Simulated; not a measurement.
# A two-dimensional sheet of SnSe₂: a line through a two-coordinate scan

One line of a two-coordinate grid on a two-dimensional sheet of SnSe₂ (3 atoms in the cell): thickness: height of Se3 above Se1, all heights scaled alike is varied, at lattice constant a of the sheet (both vectors scaled alike) = 3.978 Å.

The COD entry's cell or inner coordinates are ideal or old and differ from later refinements, so a difference from it is no clean test against experiment.

Computed with an electronic-structure code (DFT PBE+D3(BJ), scalar-relativistic, plane waves, PAW, unless a step's input says otherwise).

18 further runs of the same task are left out: 18 set aside as unsound or not needed.

### 1 Starting point

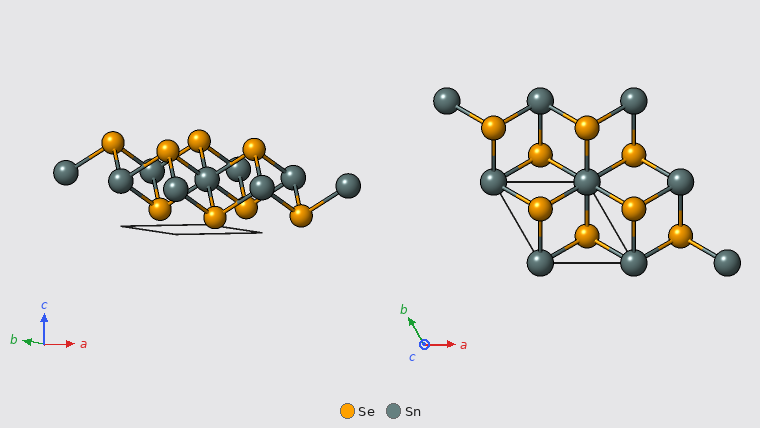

The starting structure, seen from the side (left, normal up) and from above (right) (selenium orange, tin teal; 2×2 surface cells, with atoms on the cell's edges repeated; the outline under the slab is one cell, and the vacuum is left out).

As a file:

```cif
data_structure
_symmetry_space_group_name_H-M 'P-3m1'
_symmetry_Int_Tables_number 164
_cell_length_a 3.9780
_cell_length_b 3.9780
_cell_length_c 32.3737
_cell_angle_alpha 90.000
_cell_angle_beta 90.000
_cell_angle_gamma 120.000
_cell_volume 443.66
loop_
_atom_site_label
_atom_site_type_symbol
_atom_site_symmetry_multiplicity
_atom_site_Wyckoff_symbol
_atom_site_fract_x
_atom_site_fract_y
_atom_site_fract_z
_atom_site_occupancy
Se1 Se 2 d 0.66667 0.33333 0.45442 1
Sn1 Sn 1 b 0.00000 0.00000 0.50000 1
```

This is the geometry of the first run shown, built on a cell relaxed beforehand with the same method.

### 2 Plan of the line

Atoms count from 1 in the order of the input.

The lattice constant and the thickness of a sheet are varied, nothing relaxed.

The axes are (1) lattice constant a of the sheet (both vectors scaled alike): 7 values from 3.596 to 4.055 Å; (2) thickness: height of Se3 above Se1, all heights scaled alike: 7 values from 2.951 to 3.450 Å.

Nothing else is relaxed. Points are written as (first, second).

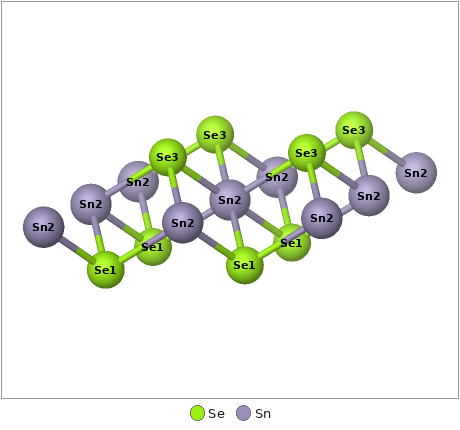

The geometry at (3.978 Å, 2.951 Å).

### 3 Grid point (3.978 Å, 2.951 Å)

Along c the cell is not periodic, so the sheet has no images above or below.

File input.yaml:

```yaml
crystal:
  lattice:
    - [3.978, 0.0, 0.0]
    - [-1.989, 3.4450490562, 0.0]
    - [0.0, 0.0, 32.3737046298]
  atoms:
    - { symbol: Se, position: [0.6666666667, 0.3333333333, 0.4544228868] }
    - { symbol: Sn, position: [0.0, 0.0, 0.5] }
    - { symbol: Se, position: [0.3333333333, 0.6666666667, 0.5455771132] }
  periodic: [true, true, false]
basis:
  ecutwfc: 420
kpoints:
  mp_grid: { grid: [9, 9, 1] }
hamiltonian:
  xc: pbe
  dispersion: d3bj
scf:
  occupations: { method: gaussian, width: 0.02 }
output:
  forces: true
  stress: true
  eigenvalues: true
  write_density: true
  write_potential: true
  elf: true
  volumetric_format: npy
```

Command:

```
dft run input.yaml --threads 1 --pin off --max-ram 3072MiB --backend cpu --events-out ev --progress --plain --runs-dir out
```

Log, shortened:

```text
Warning: RAYON_NUM_THREADS=1 ignored (pool sized by the plan → 1); use --threads N
[...]
Pseudopotentials: kind: paw
Pseudopotential: Se, paw, valence charge 16, recommended cutoff 420 eV (normal), Se.paw
Pseudopotential: Sn, paw, valence charge 14, recommended cutoff 420 eV (normal), Sn.paw
Functional definition: PBE
[...]
Crystal: 3 atoms, lattice volume = 443.662 Å³
Basis set: ecut = 420 eV, 8773 PW (Γ), exchange–correlation on 54×54×450 points (8 copies of the dense FFT grid, shifted against one another)
Bands: 28, of which v1, the nominal top of the filled ones, is band 23 counted from 1 (22 counted from 0)
Symmetry: 12 space group operations
Space group: P-3m1 (ITA 164), of the structure as read, at distance tolerance 7.6e-5 Å
k-points: 12 of 81
[...]
SCF iter   1: F=—  HF=-16963.998487 eV  |F-HF|=—  |Δ(HF+E_count)|=         —  Δρ=7.06e-4  dr2=4.58e-3  ethr=1.77e-3  ⟨swp⟩=16.4  Hψ=2408  notcnv=0
[...]
SCF iter   7: F=-16963.997066 eV  HF=-16963.997066 eV  |F-HF|=8.07e-9  |Δ(HF+E_count)|=   1.08e-7  Δρ=5.76e-7  dr2=1.43e-9  ethr=2.17e-10  ⟨swp⟩=24.1  Hψ=3015  notcnv=0
[...]
SCF converged after 7 iterations
Free energy (F): -16963.997066 eV
[...]
E sigma→0 (E₀):  -16963.997066 eV
Fermi energy:    -5.825253 eV
[...]
--- Forces (eV/Å), atoms counted from 1 ---
  atom   1  Se    -0.00000000    -0.00000000    -0.62723740
  atom   2  Sn     0.00000000     0.00000000     0.00000000
  atom   3  Se     0.00000000     0.00000000     0.62723740
[...]
--- 2D stress c σ (N/m, compression-positive) ---
       -1.455761       0.000000       0.000000
        0.000000      -1.455761       0.000000
        0.000000       0.000000       0.000000
  P = ½ c Tr σ = -1.4558 N/m
--- Band table (eV; the first three rows and the last of 12) ---
[...]
  ° read free of the cell's end (the report's vacuum.weakly_bound_levels)
```

Wall time 9.9 s (1 thread of Arm Neoverse V2, shared host); peak memory 0.57 GiB.

This gives gap on the mesh 1.11 eV; ionisation potential 6.38 eV; electron affinity 5.27 eV.

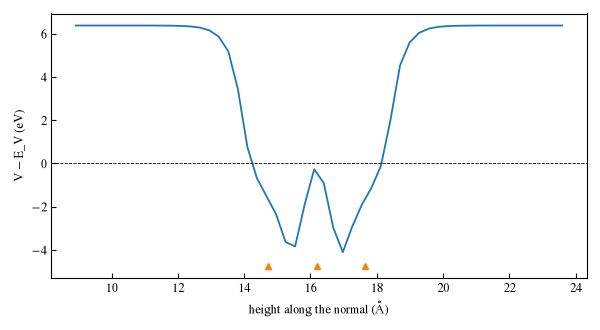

Plane-averaged electrostatic potential energy of an electron across the slab, counted from the valence-band top; triangles mark the atomic planes. The flat parts are the vacuum levels.

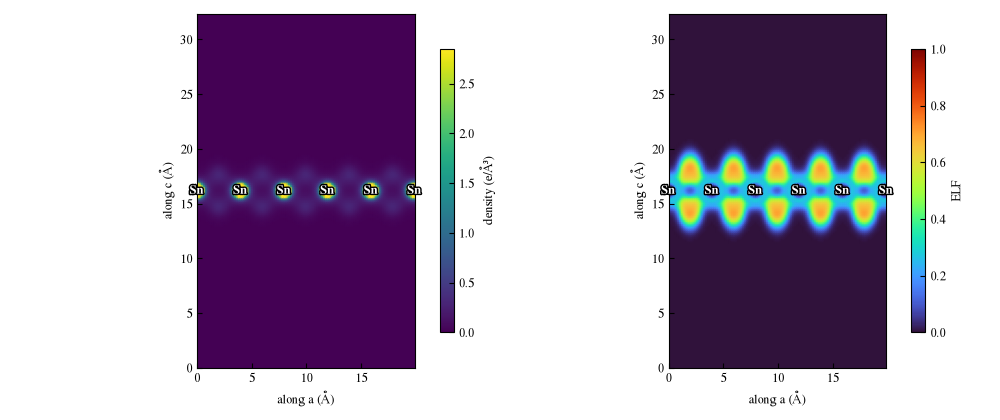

Density (left) and ELF (right) in a lattice plane of the grid's cell (edges 3.98 and 32.37 Å, at 0.000 of the third edge), which holds Sn. Only atoms in the plane are labelled; the density scale stops at 2.85 e/Å³. Both are smooth fields of the valence electrons: close to the nuclei they are not physical.

Outside the cores ELF peaks at 0.89 beside Se, off the lines to its neighbours, 0.9 Å from Se; 0.80 in the shell around Se, 0.9 Å from Se.

### 4 The run at (3.978 Å, 3.034 Å)

File input.yaml:

```yaml
crystal:
  lattice:
    - [3.978, 0.0, 0.0]
    - [-1.989, 3.4450490562, 0.0]
    - [0.0, 0.0, 32.3737046298]
  atoms:
    - { symbol: Se, position: [0.6666666667, 0.3333333333, 0.4531409822] }
    - { symbol: Sn, position: [0.0, 0.0, 0.5] }
    - { symbol: Se, position: [0.3333333333, 0.6666666667, 0.5468590178] }
  periodic: [true, true, false]
basis:
  ecutwfc: 420
kpoints:
  mp_grid: { grid: [9, 9, 1] }
hamiltonian:
  xc: pbe
  dispersion: d3bj
scf:
  occupations: { method: gaussian, width: 0.02 }
output:
  forces: true
  stress: true
  eigenvalues: true
```

Command:

```
dft run input.yaml --threads 1 --pin off --max-ram 3072MiB --backend cpu --events-out ev --progress --plain --runs-dir out
```

Log:

```text
Warning: RAYON_NUM_THREADS=1 ignored (pool sized by the plan → 1); use --threads N
Engine: dft, aarch64-unknown-linux-gnu
Pseudopotentials: kind: paw
Pseudopotential: Se, paw, valence charge 16, recommended cutoff 420 eV (normal), Se.paw
Pseudopotential: Sn, paw, valence charge 14, recommended cutoff 420 eV (normal), Sn.paw
Functional definition: PBE
  parameter kappa = 0.804
  parameter beta = 0.06672455060314922
  exchange = pbe_x(kappa = kappa, mu = beta*pi^2/3)
  correlation = pbe_c(beta = beta)
Crystal: 3 atoms, lattice volume = 443.662 Å³
Basis set: ecut = 420 eV, 8773 PW (Γ), exchange–correlation on 54×54×450 points (8 copies of the dense FFT grid, shifted against one another)
Bands: 28, of which v1, the nominal top of the filled ones, is band 23 counted from 1 (22 counted from 0)
Symmetry: 12 space group operations
Space group: P-3m1 (ITA 164), of the structure as read, at distance tolerance 7.6e-5 Å
k-points: 12 of 81
Non-local potential: Se, projectors of the file, l = 0: 2, l = 1: 2, l = 2: 3, l = 3: 1
Non-local potential: Sn, projectors of the file, l = 0: 2, l = 1: 2, l = 2: 2, l = 3: 2
PAW form: soft (Blöchl's): semilocal exchange-correlation on the pseudo side does not see the compensation charge
PAW one-centre angular grid: Se, 590 points (default); XC on 64 Gauss nodes
PAW one-centre angular grid: Sn, 590 points (default); XC on 64 Gauss nodes
Initial density: superposition of atomic densities (neutral atoms: chi_scale 0, normalization atom), corrected by the library's trained network
Initial wavefunctions: pseudopotential atomic-orbital guess
Functional: x = pbe(κ = 0.804, μ = 0.2195149727645171), c = pbe(β = 0.06672455060314922)
SCF iter   1: F=—  HF=-16964.036342 eV  |F-HF|=—  |Δ(HF+E_count)|=         —  Δρ=6.87e-4  dr2=4.71e-3  ethr=1.77e-3  ⟨swp⟩=16.7  Hψ=2367  notcnv=0
preconditioner: auto → Resta (q_TF=auto, 1.870 Å⁻¹)  ε∞=1.6  [insulator: Δε(μ)=1.053 eV  Ē_g=9.503 eV  σ=0.020 eV  W_gap=1.00  n_scr=48 (ndim 8)  ℏωp=7.1 eV  f_vac=0.793  D(μ)=0.00/eV (n_scr^D=0)  ε∞_Penn≈1.6  vacuum switching on, ρ_ref=6.5e-3 e/Å³]
SCF iter   2: F=—  HF=-16964.033982 eV  |F-HF|=—  |Δ(HF+E_count)|=   2.36e-3  Δρ=3.65e-4  dr2=7.74e-4  ethr=1.02e-5  ⟨swp⟩=4.3  Hψ=974  notcnv=0  defer=12
SCF iter   3: F=—  HF=-16964.034252 eV  |F-HF|=—  |Δ(HF+E_count)|=   2.70e-4  Δρ=1.71e-4  dr2=1.10e-4  ethr=1.68e-6  ⟨swp⟩=2.9  Hψ=519  notcnv=0  defer=12
SCF iter   4: F=—  HF=-16964.034470 eV  |F-HF|=—  |Δ(HF+E_count)|=   2.18e-4  Δρ=8.92e-5  dr2=3.26e-5  ethr=2.39e-7  ⟨swp⟩=2.5  Hψ=521  notcnv=0  defer=12
SCF iter   5: F=—  HF=-16964.034494 eV  |F-HF|=—  |Δ(HF+E_count)|=   2.47e-5  Δρ=2.88e-5  dr2=4.00e-6  ethr=7.10e-8  ⟨swp⟩=2.7  Hψ=440  notcnv=0  defer=12
SCF iter   6: F=-16964.034498 eV  HF=-16964.034498 eV  |F-HF|=7.46e-9  |Δ(HF+E_count)|=   3.68e-6  Δρ=4.48e-6  dr2=9.40e-8  ethr=2.17e-10  ⟨swp⟩=15.9  Hψ=2245  notcnv=0
SCF 1 converged in 6 iterations: F = -16964.034498 eV  dr2 = 9.40e-8
SCF converged after 6 iterations
Free energy (F): -16964.034498 eV
Harris-Foulkes:  -16964.034498 eV  (|F-HF|=7.46e-9)
Internal energy: -16964.034498 eV  (E = F + TS)
E sigma→0 (E₀):  -16964.034498 eV
Fermi energy:    -5.831225 eV
--- Per-component energies (eV) ---
  E_band       = -1503.736226
  E_kinetic    = 422.502721
  E_local      = -97205.770329  (includes V_loc(G=0)·N_el)
  E_nonlocal   = -1222.458937
  E_hartree    = 48358.228046
  E_xc         = -588.483414
  E_vxc        = -289.461249  (∫ρ·V_xc dr)
  E_paw        = -7963.802583  (= ΣΔE_a)
  E_vpaw       = 74.946732  (= ΣTr[D̂ρ^β])
  E_aug_tail   = -0.001215  (compensation charges beyond the density's cutoff)
  E_ewald      = 41236.459427
  E_disp       = -0.708215  (pairwise vdW)
  E_smearing   = -0.000000  (= −TS)
  E_closure    = -0.000000  (closes the sum)
  Σ components = -16964.034498   (vs F -16964.034498, Δ=0.00e0)
--- Forces (eV/Å), atoms counted from 1 ---
  atom   1  Se    -0.00000000    -0.00000000    -0.27595501
  atom   2  Sn     0.00000000     0.00000000     0.00000000
  atom   3  Se     0.00000000     0.00000000     0.27595501
  max |Σ_I F_I| component: 5.55e-17 eV/Å
--- 2D stress c σ (N/m, compression-positive) ---
       -2.122200       0.000000       0.000000
        0.000000      -2.122200       0.000000
        0.000000       0.000000       0.000000
  P = ½ c Tr σ = -2.1222 N/m
--- Band table (eV; the first three rows and the last of 12) ---
  k-point 0: bands = ["-52.7895", "-52.7895", "-52.7895", "-52.7895", "-52.7306", "-52.7306", "-52.7302", "-52.7302", "-52.7096", "-52.7095", "-27.2885", "-27.2885", "-27.2713", "-27.2578", "-27.2578", "-19.3795", "-18.0412", "-11.3892", "-6.8952", "-6.8952", "-6.8234", "-6.5048", "-6.5048", "-5.0055", "-3.4894", "-1.8548", "-1.8548", "-0.4469"]
  k-point 1: bands = ["-52.7895", "-52.7895", "-52.7894", "-52.7894", "-52.7306", "-52.7306", "-52.7303", "-52.7302", "-52.7096", "-52.7095", "-27.2928", "-27.2862", "-27.2691", "-27.2590", "-27.2567", "-19.2763", "-17.9792", "-11.4792", "-7.7695", "-7.2639", "-6.9718", "-6.7821", "-6.3703", "-4.4514", "-2.8850", "-1.9222", "-1.5820", "-0.3038"]
  k-point 2: bands = ["-52.7895", "-52.7894", "-52.7893", "-52.7893", "-52.7306", "-52.7306", "-52.7303", "-52.7302", "-52.7095", "-52.7095", "-27.3046", "-27.2822", "-27.2661", "-27.2585", "-27.2523", "-18.9820", "-17.8249", "-11.8379", "-8.9109", "-7.8164", "-7.7226", "-6.6962", "-6.3581", "-4.3706", "-2.4199", "-0.9892 (-0.9892°)", "-0.9640", "-0.0767"]
  k-point 11: bands = ["-52.7893", "-52.7893", "-52.7893", "-52.7892", "-52.7307", "-52.7305", "-52.7305", "-52.7302", "-52.7094", "-52.7094", "-27.3048", "-27.3048", "-27.2522", "-27.2522", "-27.2503", "-17.7293", "-17.7293", "-13.2298", "-9.6072", "-9.6072", "-9.1502", "-6.7432", "-6.7432", "-4.2047", "-0.5824", "-0.5824", "0.2778", "1.4804"]
  ° read free of the cell's end (the report's vacuum.weakly_bound_levels)
```

Wall time 7.3 s (1 thread of Arm Neoverse V2, shared host); peak memory 0.58 GiB.

From the log: gap on the mesh 1.05 eV; ionisation potential 6.36 eV; electron affinity 5.30 eV.

### 5 The run at (3.978 Å, 3.118 Å)

input.yaml: that of step 4 with these lines changed.

```diff
@@ -6,5 +6,5 @@
   atoms:
-    - { symbol: Se, position: [0.6666666667, 0.3333333333, 0.4531409822] }
+    - { symbol: Se, position: [0.6666666667, 0.3333333333, 0.451843633] }
     - { symbol: Sn, position: [0.0, 0.0, 0.5] }
-    - { symbol: Se, position: [0.3333333333, 0.6666666667, 0.5468590178] }
+    - { symbol: Se, position: [0.3333333333, 0.6666666667, 0.548156367] }
   periodic: [true, true, false]
```

Command:

```
dft run input.yaml --threads 1 --pin off --max-ram 3072MiB --backend cpu --events-out ev --progress --plain --runs-dir out
```

Log:

```text
Warning: RAYON_NUM_THREADS=1 ignored (pool sized by the plan → 1); use --threads N
Engine: dft, aarch64-unknown-linux-gnu
Pseudopotentials: kind: paw
Pseudopotential: Se, paw, valence charge 16, recommended cutoff 420 eV (normal), Se.paw
Pseudopotential: Sn, paw, valence charge 14, recommended cutoff 420 eV (normal), Sn.paw
Functional definition: PBE
  parameter kappa = 0.804
  parameter beta = 0.06672455060314922
  exchange = pbe_x(kappa = kappa, mu = beta*pi^2/3)
  correlation = pbe_c(beta = beta)
Crystal: 3 atoms, lattice volume = 443.662 Å³
Basis set: ecut = 420 eV, 8773 PW (Γ), exchange–correlation on 54×54×450 points (8 copies of the dense FFT grid, shifted against one another)
Bands: 28, of which v1, the nominal top of the filled ones, is band 23 counted from 1 (22 counted from 0)
Symmetry: 12 space group operations
Space group: P-3m1 (ITA 164), of the structure as read, at distance tolerance 7.6e-5 Å
k-points: 12 of 81
Non-local potential: Se, projectors of the file, l = 0: 2, l = 1: 2, l = 2: 3, l = 3: 1
Non-local potential: Sn, projectors of the file, l = 0: 2, l = 1: 2, l = 2: 2, l = 3: 2
PAW form: soft (Blöchl's): semilocal exchange-correlation on the pseudo side does not see the compensation charge
PAW one-centre angular grid: Se, 590 points (default); XC on 64 Gauss nodes
PAW one-centre angular grid: Sn, 590 points (default); XC on 64 Gauss nodes
Initial density: superposition of atomic densities (neutral atoms: chi_scale 0, normalization atom), corrected by the library's trained network
Initial wavefunctions: pseudopotential atomic-orbital guess
Functional: x = pbe(κ = 0.804, μ = 0.2195149727645171), c = pbe(β = 0.06672455060314922)
SCF iter   1: F=—  HF=-16964.044210 eV  |F-HF|=—  |Δ(HF+E_count)|=         —  Δρ=6.97e-4  dr2=5.30e-3  ethr=1.77e-3  ⟨swp⟩=16.2  Hψ=2326  notcnv=0
preconditioner: auto → Resta (q_TF=auto, 1.870 Å⁻¹)  ε∞=1.6  [insulator: Δε(μ)=0.948 eV  Ē_g=9.390 eV  σ=0.020 eV  W_gap=1.00  n_scr=48 (ndim 8)  ℏωp=7.1 eV  f_vac=0.791  D(μ)=0.00/eV (n_scr^D=0)  ε∞_Penn≈1.6  vacuum switching on, ρ_ref=6.4e-3 e/Å³]
SCF iter   2: F=—  HF=-16964.042606 eV  |F-HF|=—  |Δ(HF+E_count)|=   1.60e-3  Δρ=3.71e-4  dr2=1.07e-3  ethr=1.15e-5  ⟨swp⟩=4.3  Hψ=965  notcnv=0  defer=12
SCF iter   3: F=—  HF=-16964.042717 eV  |F-HF|=—  |Δ(HF+E_count)|=   1.11e-4  Δρ=1.85e-4  dr2=1.18e-4  ethr=2.32e-6  ⟨swp⟩=2.3  Hψ=451  notcnv=0  defer=12
SCF iter   4: F=—  HF=-16964.043048 eV  |F-HF|=—  |Δ(HF+E_count)|=   3.31e-4  Δρ=7.49e-5  dr2=2.14e-5  ethr=2.57e-7  ⟨swp⟩=3.0  Hψ=608  notcnv=0  defer=12
SCF iter   5: F=—  HF=-16964.043060 eV  |F-HF|=—  |Δ(HF+E_count)|=   1.18e-5  Δρ=3.01e-5  dr2=3.30e-6  ethr=4.65e-8  ⟨swp⟩=2.2  Hψ=495  notcnv=0  defer=12
SCF iter   6: F=—  HF=-16964.043061 eV  |F-HF|=—  |Δ(HF+E_count)|=   1.44e-6  Δρ=5.99e-6  dr2=1.68e-7  ethr=7.17e-9  ⟨swp⟩=3.9  Hψ=749  notcnv=0  defer=12
SCF iter   7: F=-16964.043061 eV  HF=-16964.043061 eV  |F-HF|=2.76e-8  |Δ(HF+E_count)|=   8.57e-9  Δρ=9.22e-7  dr2=5.56e-9  ethr=2.17e-10  ⟨swp⟩=16.8  Hψ=1817  notcnv=0
SCF 1 converged in 7 iterations: F = -16964.043061 eV  dr2 = 5.56e-9
SCF converged after 7 iterations
Free energy (F): -16964.043061 eV
Harris-Foulkes:  -16964.043061 eV  (|F-HF|=2.76e-8)
Internal energy: -16964.043061 eV  (E = F + TS)
E sigma→0 (E₀):  -16964.043061 eV
Fermi energy:    -5.812591 eV
--- Per-component energies (eV) ---
  E_band       = -1501.955286
  E_kinetic    = 421.449851
  E_local      = -96714.458223  (includes V_loc(G=0)·N_el)
  E_nonlocal   = -1222.410809
  E_hartree    = 48113.682486
  E_xc         = -588.070737
  E_vxc        = -288.888320  (∫ρ·V_xc dr)
  E_paw        = -7963.717424  (= ΣΔE_a)
  E_vpaw       = 74.994904  (= ΣTr[D̂ρ^β])
  E_aug_tail   = -0.001202  (compensation charges beyond the density's cutoff)
  E_ewald      = 40990.185060
  E_disp       = -0.702064  (pairwise vdW)
  E_smearing   = -0.000000  (= −TS)
  E_closure    = 0.000000  (closes the sum)
  Σ components = -16964.043061   (vs F -16964.043061, Δ=0.00e0)
--- Forces (eV/Å), atoms counted from 1 ---
  atom   1  Se     0.00000000    -0.00000000     0.07008784
  atom   2  Sn     0.00000000     0.00000000     0.00000000
  atom   3  Se     0.00000000     0.00000000    -0.07008784
  max |Σ_I F_I| component: 6.31e-30 eV/Å
--- 2D stress c σ (N/m, compression-positive) ---
       -2.690060       0.000000       0.000000
       -0.000000      -2.690060       0.000000
        0.000000       0.000000       0.000000
  P = ½ c Tr σ = -2.6901 N/m
--- Band table (eV; the first three rows and the last of 12) ---
  k-point 0: bands = ["-52.7684", "-52.7684", "-52.7684", "-52.7684", "-52.7192", "-52.7192", "-52.7190", "-52.7190", "-52.7018", "-52.7017", "-27.2479", "-27.2479", "-27.2304", "-27.2199", "-27.2199", "-19.2285", "-18.0021", "-11.4719", "-6.8908", "-6.7695", "-6.7695", "-6.3976", "-6.3976", "-4.9686", "-3.3949", "-1.8164", "-1.8164", "-0.4329"]
  k-point 1: bands = ["-52.7684", "-52.7684", "-52.7683", "-52.7683", "-52.7192", "-52.7192", "-52.7190", "-52.7190", "-52.7018", "-52.7017", "-27.2516", "-27.2453", "-27.2283", "-27.2213", "-27.2192", "-19.1277", "-17.9406", "-11.5442", "-7.6320", "-7.1179", "-6.8931", "-6.8388", "-6.2868", "-4.4381", "-2.8001", "-1.9001", "-1.5587", "-0.2899"]
  k-point 2: bands = ["-52.7684", "-52.7683", "-52.7682", "-52.7682", "-52.7192", "-52.7192", "-52.7191", "-52.7190", "-52.7017", "-52.7016", "-27.2620", "-27.2404", "-27.2270", "-27.2200", "-27.2160", "-18.8416", "-17.7864", "-11.8426", "-8.7840", "-7.6705", "-7.6521", "-6.7417", "-6.2976", "-4.3880", "-2.3870", "-1.0177 (-1.0177°)", "-0.9932", "-0.0555"]
  k-point 11: bands = ["-52.7682", "-52.7682", "-52.7682", "-52.7681", "-52.7193", "-52.7192", "-52.7192", "-52.7190", "-52.7016", "-52.7016", "-27.2609", "-27.2609", "-27.2162", "-27.2162", "-27.2103", "-17.6558", "-17.6558", "-13.0743", "-9.4927", "-9.4927", "-9.0744", "-6.7678", "-6.7678", "-4.3359", "-0.7563", "-0.7563", "0.1885", "1.6153"]
  ° read free of the cell's end (the report's vacuum.weakly_bound_levels)
```

Run time: 7.8 s. Hardware: 1 thread of Arm Neoverse V2, shared host; peak memory 0.58 GiB.

From the log: gap on the mesh 0.95 eV; ionisation potential 6.29 eV; electron affinity 5.34 eV.

[end of part 1 of 2]
